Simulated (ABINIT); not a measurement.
# LiF (Griceite): bands and cutoff in G0W0 with ABINIT

Wanted: a converged G0W0 gap of LiF (Griceite), or an estimate of the limit.

Calculated with ABINIT 10.8.3; PBE and many-body steps on it, plane waves.

## 1. The structure

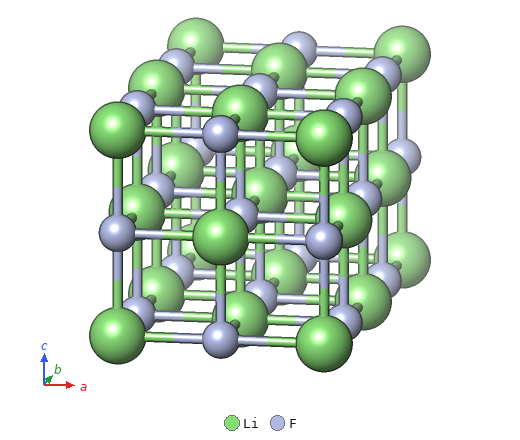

The starting structure, seen slightly off an axis (lithium green, fluorine light blue). 1×2×1 cells are drawn. This picture shows the conventional cell, with its axes. Some periodic images of atoms are drawn too.

Coordinates:

```cif
data_structure
_symmetry_space_group_name_H-M 'Fm-3m'
_symmetry_Int_Tables_number 225
_cell_length_a 4.0280
_cell_length_b 4.0280
_cell_length_c 4.0280
_cell_angle_alpha 90.000
_cell_angle_beta 90.000
_cell_angle_gamma 90.000
_cell_volume 65.35
loop_
_atom_site_label
_atom_site_type_symbol
_atom_site_symmetry_multiplicity
_atom_site_Wyckoff_symbol
_atom_site_fract_x
_atom_site_fract_y
_atom_site_fract_z
_atom_site_occupancy
Li1 Li 4 a 0.00000 0.00000 0.00000 1
F1 F 4 b 0.50000 0.00000 0.00000 1
```

The cell and positions come from the Crystallography Open Database and are kept as given unless a step says otherwise.

## 2. Empty states on the mesh, 8×8×8 mesh, 309 bands

This step: ABINIT 10.8.3; DFT, PBE, plane waves, norm-conserving pseudopotentials.

The sums over transitions need many empty states on a uniform mesh; this step solves for them.

The input, run.abi:

```
acell 3*1.0 Angstrom
rprim 
  -0.000000000000 2.014000000000 2.014000000000
  2.014000000000 -0.000000000000 2.014000000000
  2.014000000000 2.014000000000 -0.000000000000
ntypat 2
znucl 3 9
natom 2
typat 1 2
xred 
  0.000000000000 0.000000000000 0.000000000000
  0.500000000000 0.500000000000 0.500000000000
pp_dirpath "pseudos"
pseudos "Li.upf, F.upf"
ecut 36
ngkpt 8 8 8
nshiftk 1
shiftk 0 0 0
kptopt 1
chksymbreak 0
irdden 1
istwfk *1
nband 309
prtvol 0
optdriver 6
gwr_task "HDIAGO"
paral_kgb 0
occopt 1
indata_prefix "in"
outdata_prefix "out"
tmpdata_prefix "tmp"
```

Launch:

```console
> OMP_NUM_THREADS=1 mpirun -n 4 abinit run.abi > log
```

Output:

```text
.Version 10.8.3 of ABINIT. v10.8.2 released Aug 2026.

 Symmetries : space group Fm -3 m (#225); Bravais cF (face-center cubic)
[... echo of the input left out ...]
== DATASET  1 ==================================================================
-   mpi_nproc: 4, omp_nthreads: 1 (-1 if OMP is not activated)

--- !DatasetInfo
iteration_state: {dtset: 1, }
dimensions: {natom: 2, nkpt: 29, mband: 309, nsppol: 1, nspinor: 1, nspden: 1, mpw: 1158, }
cutoff_energies: {ecut:  36.0, pawecutdg:  -1.0, }
[...]
Direct band gap semiconductor
 Fundamental gap:     9.115 (eV)
   VBM:    -0.974 (eV) at k: [ 0.0000E+00,  0.0000E+00,  0.0000E+00]
   CBM:     8.141 (eV) at k: [ 0.0000E+00,  0.0000E+00,  0.0000E+00]
 Direct gap:         9.115 (eV) at k: [ 0.0000E+00,  0.0000E+00,  0.0000E+00]

== END DATASET(S) ==============================================================
================================================================================

 -outvars: echo values of variables after computation  --------
           etotal      0.0000000000E+00
            nband         309
             nkpt          29
          spgroup         225
 [... the other variables as echoed above ...]

 Calculation completed.
```

Run time: 16 s. Hardware: 4 MPI ranks of Intel Xeon Platinum 8375C at 2.90GHz (Ice Lake), shared host; peak memory 0.49 GiB.

Numbers from this step:

```
gap                                                           : 9.115 eV
k of the valence top                                          : 0, 0, 0
k of the conduction bottom                                    : 0, 0, 0
least direct gap                                              : 9.115 eV
k points computed                                             : 29
lowest point of the top converged band, above the valence top : 384.5253 eV
```

On this mesh the gap is 9.115 eV.

The density comes from a self-consistent run that is not shown.

## 3. Screening, 8×8×8 mesh, 42 bands, screening to 152.4 eV

The RPA dielectric matrix is built and inverted for each q.

This step: RPA screening on PBE, plane waves, norm-conserving pseudopotentials.

run.abi, as its differences from that of step 2:

```diff
@@ -20,10 +20,11 @@
 chksymbreak 0
-irdden 1
 istwfk *1
-nband 309
-prtvol 0
-optdriver 6
-gwr_task "HDIAGO"
-paral_kgb 0
 occopt 1
+irdwfk 1
+optdriver 3
+nband 42
+ecuteps 5.6
+inclvkb 2
+awtr 1
+symchi 1
 indata_prefix "in"
```

Output:

```text
.Version 10.8.3 of ABINIT. v10.8.2 released Aug 2026.

 Symmetries : space group Fm -3 m (#225); Bravais cF (face-center cubic)
[... echo of the input left out ...]
== DATASET  1 ==================================================================
-   mpi_nproc: 4, omp_nthreads: 1 (-1 if OMP is not activated)

--- !DatasetInfo
iteration_state: {dtset: 1, }
dimensions: {natom: 2, nkpt: 29, mband: 42, nsppol: 1, nspinor: 1, nspden: 1, mpw: 1158, }
cutoff_energies: {ecut:  36.0, pawecutdg:  -1.0, }
electrons: {nelect:   1.00000000E+01, charge:   0.00000000E+00, occopt:   1.00000000E+00, tsmear:   1.00000000E-02, }

 SCREENING: Calculation of the susceptibility and dielectric matrices

 Based on a program developped by R.W. Godby, V. Olevano, G. Onida, and L. Reining.
 Incorporated in ABINIT by V. Olevano, G.-M. Rignanese, and M. Torrent.
.Using double precision arithmetic ; gwpc =  8

[... cell and pseudopotentials left out ...]
--------------------------------------------------------------------------------

 ==== K-mesh for the wavefunctions ====
 Number of points in the irreducible wedge :    29
[... list of points left out ...]
 Together with 48 symmetry operations and time-reversal symmetry
 yields   512 points in the full Brillouin Zone.

 ==== Q-mesh for the screening function ====
 Number of points in the irreducible wedge :    29
[... list of points left out ...]
 Together with 48 symmetry operations and time-reversal symmetry
 yields   512 points in the full Brillouin Zone.

 setmesh: FFT mesh size selected  =    24x   24x   24
          total number of points  =        13824

 vcoul_init : cutoff-mode = AUXILIARY_FUNCTION
 q-points for optical limit:   1
     1)      0.000010    0.000020    0.000030

- screening: taking advantage of time-reversal symmetry
- Maximum band index for partially occupied states nbvw = 5
- Remaining bands to be divided among processors   nbcw = 37
- Number of bands treated by each node ~9

 Number of electrons calculated from density =   10.0000; Expected =   10.0000
 average of density, n =  0.090697
 r_s =    1.3807
 omega_plasma =   29.0505 [eV]

 calculating chi0 at frequencies [eV] :
  1    0.000000E+00    0.000000E+00
  2    0.000000E+00    2.905047E+01

--------------------------------------------------------------------------------
  q-point number  1        q = ( 0.000000, 0.000000, 0.000000) [r.l.u.]
--------------------------------------------------------------------------------
[... chi0 elements left out ...]
 For q-point:  0.000010 0.000020 0.000030
  dielectric constant =   1.9710
  dielectric constant without local fields =   2.0715

  Average fulfillment of the sum rule on Im[epsilon] for q-point    1 :     57.67  [%]
[... wings left out ...]
  q-point number  2        q = ( 0.125000, 0.000000, 0.000000) [r.l.u.]
--------------------------------------------------------------------------------
[... chi0 elements left out ...]
  Average fulfillment of the sum rule on Im[epsilon] for q-point    2 :     79.76  [%]

 [... 27 further q-points ...]
```

Wall time 2 min (4 MPI ranks); peak memory 0.8 GiB.

Numbers from this step:

- ε∞ with local fields, on this mesh, along the program's q direction: 1.971
- the same without local fields: 2.071
- plasma frequency: 29.05 eV
- plane waves in the screening matrix: 65

Local fields lower ε∞ by 5 %.

## 4. 42 bands, 152.4 eV

The self-energy is evaluated for the states that the input lists, and the levels follow from it, in one-shot runs by the linearised quasiparticle equation.

This step: G0W0 on PBE, plane waves, norm-conserving pseudopotentials.

run.abi, as its differences from that of step 3:

```diff
@@ -23,8 +23,15 @@
 irdwfk 1
-optdriver 3
+optdriver 4
 nband 42
+gwcalctyp 0
+ecutsigx 36
+symsigma 1
+nkptgw 1
+kptgw 
+  0.0000000000 0.0000000000 0.0000000000
+bdgw 
+  3 9
 ecuteps 5.6
-inclvkb 2
-awtr 1
-symchi 1
+irdscr 1
+ppmodel 1
 indata_prefix "in"
```

Output:

```text
.Version 10.8.3 of ABINIT. v10.8.2 released Aug 2026.

 Symmetries : space group Fm -3 m (#225); Bravais cF (face-center cubic)
[... echo of the input left out ...]
== DATASET  1 ==================================================================
-   mpi_nproc: 4, omp_nthreads: 1 (-1 if OMP is not activated)

--- !DatasetInfo
iteration_state: {dtset: 1, }
dimensions: {natom: 2, nkpt: 29, mband: 42, nsppol: 1, nspinor: 1, nspden: 1, mpw: 1158, }
cutoff_energies: {ecut:  36.0, pawecutdg:  -1.0, }
electrons: {nelect:   1.00000000E+01, charge:   0.00000000E+00, occopt:   1.00000000E+00, tsmear:   1.00000000E-02, }

 SIGMA: Calculation of the GW corrections

 Based on a program developped by R.W. Godby, V. Olevano, G. Onida, and L. Reining.
 Incorporated in ABINIT by V. Olevano, G.-M. Rignanese, and M. Torrent.
.Using double precision arithmetic ; gwpc =  8

[... cell and pseudopotentials left out ...]
--------------------------------------------------------------------------------

 ==== K-mesh for the wavefunctions ====
 Number of points in the irreducible wedge :    29
[... list of points left out ...]
 Together with 48 symmetry operations and time-reversal symmetry
 yields   512 points in the full Brillouin Zone.

 ==== Q-mesh for screening function ====
 Number of points in the irreducible wedge :    29
[... list of points left out ...]
 Together with 48 symmetry operations and time-reversal symmetry
 yields   512 points in the full Brillouin Zone.

 vcoul_init : cutoff-mode = AUXILIARY_FUNCTION
 q-points for optical limit:   1
     1)      0.000010    0.000020    0.000030
 setmesh: FFT mesh size selected  =    30x   30x   30
          total number of points  =        27000

 Number of electrons calculated from density =   10.0000; Expected =   10.0000
 average of density, n =  0.090697
 r_s =    1.3807
 omega_plasma =   29.0505 [eV]

 === KS Band Gaps ===
  >>>> For spin  1
   Minimum direct gap =   9.1146 [eV], located at k-point      :   0.0000  0.0000  0.0000
   Fundamental gap    =   9.1146 [eV], Top of valence bands at :   0.0000  0.0000  0.0000
                                       Bottom of conduction at :   0.0000  0.0000  0.0000
 SIGMA fundamental parameters:
 PLASMON POLE MODEL  1
 number of plane-waves for SigmaX                 1139
 number of plane-waves for SigmaC and W             65
 number of plane-waves for wavefunctions          1139
 number of bands                                    42
 number of independent spin polarizations            1
 number of spinorial components                      1
 number of k-points in IBZ                          29
 number of q-points in IBZ                          29
 number of symmetry operations                      48
 number of k-points in BZ                          512
 number of q-points in BZ                          512
 number of frequencies for dSigma/dE                 9
 frequency step for dSigma/dE [eV]                0.25
 number of omega for Sigma on real axis              0
 max omega for Sigma on real axis  [eV]           0.00
 zcut for avoiding poles [eV]                     0.10

 EPSILON^-1 parameters (SCR file):
 dimension of the eps^-1 matrix on file             65
 dimension of the eps^-1 matrix used                65
 number of plane-waves for wavefunctions          1139
 number of bands                                    42
 number of q-points in IBZ                          29
 number of frequencies                               2
 number of real frequencies                          1
 number of imag frequencies                          1

 matrix elements of self-energy operator (all in [eV])

 Perturbative Calculation

--- !SelfEnergy_ee
iteration_state: {dtset: 1, }
kpoint     : [   0.000,    0.000,    0.000, ]
spin       : 1
KS_gap     :    9.115
QP_gap     :   13.199
Delta_QP_KS:    4.084
data: !SigmaeeData |
     Band     E0 <VxcDFT>   SigX SigC(E0)      Z dSigC/dE  Sig(E)    E-E0       E
        3  -0.974 -23.053 -30.736   4.698   0.832  -0.202 -25.535  -2.482  -3.456
        4  -0.974 -23.053 -30.736   4.698   0.832  -0.202 -25.535  -2.482  -3.456
        5  -0.974 -23.053 -30.736   4.698   0.832  -0.202 -25.535  -2.482  -3.456
        6   8.141 -11.451  -6.603  -3.053   0.893  -0.120  -9.848   1.602   9.743
        7  23.017 -10.011  -3.078  -3.954   0.884  -0.131  -7.379   2.633  25.649
        8  23.017 -10.011  -3.078  -3.954   0.884  -0.131  -7.379   2.633  25.649
        9  23.017 -10.011  -3.078  -3.954   0.884  -0.131  -7.379   2.633  25.649

== END DATASET(S) ==============================================================
================================================================================

 -outvars: echo values of variables after computation  --------
           etotal      0.0000000000E+00
            nband          42
             nkpt          29
          spgroup         225
 [... the other variables as echoed above ...]

 Calculation completed.
```

Run time: 3.6 s. Hardware: 4 MPI ranks; peak memory 0.6 GiB.

Numbers from this step:

| Property | Result |
| --- | --- |
| G0W0 gap on the points computed | 13.20 eV |
| starting gap on the mesh | 9.115 eV |
| k of the valence top | 0, 0, 0 |
| k of the conduction bottom | 0, 0, 0 |
| Z at the valence top | 0.832 |
| Z at the conduction bottom | 0.893 |
| least direct G0W0 gap on the computed points | 13.20 eV |

The gap on the mesh goes from 9.11 eV to 13.20 eV, a correction of +4.08 eV.

## 5. Screening, 8×8×8 mesh, 126 bands, screening to 283 eV

This step: RPA screening on PBE, plane waves, norm-conserving pseudopotentials.

run.abi, as its differences from that of step 4:

```diff
@@ -23,15 +23,8 @@
 irdwfk 1
-optdriver 4
-nband 42
-gwcalctyp 0
-ecutsigx 36
-symsigma 1
-nkptgw 1
-kptgw 
-  0.0000000000 0.0000000000 0.0000000000
-bdgw 
-  3 9
-ecuteps 5.6
-irdscr 1
-ppmodel 1
+optdriver 3
+nband 126
+ecuteps 10.4
+inclvkb 2
+awtr 1
+symchi 1
 indata_prefix "in"
```

Output:

```text
.Version 10.8.3 of ABINIT. v10.8.2 released Aug 2026.

 Symmetries : space group Fm -3 m (#225); Bravais cF (face-center cubic)
[... echo of the input left out ...]
== DATASET  1 ==================================================================
-   mpi_nproc: 4, omp_nthreads: 1 (-1 if OMP is not activated)

--- !DatasetInfo
iteration_state: {dtset: 1, }
dimensions: {natom: 2, nkpt: 29, mband: 126, nsppol: 1, nspinor: 1, nspden: 1, mpw: 1158, }
cutoff_energies: {ecut:  36.0, pawecutdg:  -1.0, }
electrons: {nelect:   1.00000000E+01, charge:   0.00000000E+00, occopt:   1.00000000E+00, tsmear:   1.00000000E-02, }

 SCREENING: Calculation of the susceptibility and dielectric matrices

 Based on a program developped by R.W. Godby, V. Olevano, G. Onida, and L. Reining.
 Incorporated in ABINIT by V. Olevano, G.-M. Rignanese, and M. Torrent.
.Using double precision arithmetic ; gwpc =  8

[... cell and pseudopotentials left out ...]
--------------------------------------------------------------------------------

 ==== K-mesh for the wavefunctions ====
 Number of points in the irreducible wedge :    29
[... list of points left out ...]
 Together with 48 symmetry operations and time-reversal symmetry
 yields   512 points in the full Brillouin Zone.

 ==== Q-mesh for the screening function ====
 Number of points in the irreducible wedge :    29
[... list of points left out ...]
 Together with 48 symmetry operations and time-reversal symmetry
 yields   512 points in the full Brillouin Zone.

 setmesh: FFT mesh size selected  =    24x   24x   24
          total number of points  =        13824

 vcoul_init : cutoff-mode = AUXILIARY_FUNCTION
 q-points for optical limit:   1
     1)      0.000010    0.000020    0.000030

- screening: taking advantage of time-reversal symmetry
- Maximum band index for partially occupied states nbvw = 5
- Remaining bands to be divided among processors   nbcw = 121
- Number of bands treated by each node ~30

 Number of electrons calculated from density =   10.0000; Expected =   10.0000
 average of density, n =  0.090697
 r_s =    1.3807
 omega_plasma =   29.0505 [eV]

 calculating chi0 at frequencies [eV] :
  1    0.000000E+00    0.000000E+00
  2    0.000000E+00    2.905047E+01

--------------------------------------------------------------------------------
  q-point number  1        q = ( 0.000000, 0.000000, 0.000000) [r.l.u.]
--------------------------------------------------------------------------------
[... chi0 elements left out ...]
 For q-point:  0.000010 0.000020 0.000030
  dielectric constant =   1.9652
  dielectric constant without local fields =   2.0784

  Average fulfillment of the sum rule on Im[epsilon] for q-point    1 :     86.29  [%]
[... wings left out ...]
  q-point number  2        q = ( 0.125000, 0.000000, 0.000000) [r.l.u.]
--------------------------------------------------------------------------------
[... chi0 elements left out ...]
  Average fulfillment of the sum rule on Im[epsilon] for q-point    2 :     96.91  [%]

 [... 27 further q-points ...]
```

Run time: 5.7 min. Hardware: 4 MPI ranks; peak memory 1.5 GiB; 23 min of CPU time.

Numbers from this step:

```
ε∞ with local fields, on this mesh, along the program's q direction : 1.965
the same without local fields                                       : 2.078
plasma frequency                                                    : 29.05 eV
plane waves in the screening matrix                                 : 169
```

(Continued in part 2 of 2.)

[Paths, hosts, dates, memory and timing lines, banners, echoed tables and standing remarks are left out of the program output.]

[Logs are printed without paths, hosts, clocks, repeated set-up lines and the standing remarks that a program may print on its own settings, such as how far it seeks lower states.]

[Runs of the session that timed out or met a known fault of the program may be left out.]

[Hosts, paths, dates, database ids (printed as entryN), source tags and the programs' standing remarks are cut or masked in the printed files.]

[G0W0 gaps are taken among the corrected bands and points alone; a level outside them can change the order at an edge.]

[Where the unnamed code stands beside ABINIT at settings called matched, ABINIT's density can come from a denser mesh and the files from another edition; pairs whose starting gaps differed by over 0.03 eV were left out, so agreement reads better than it is.]
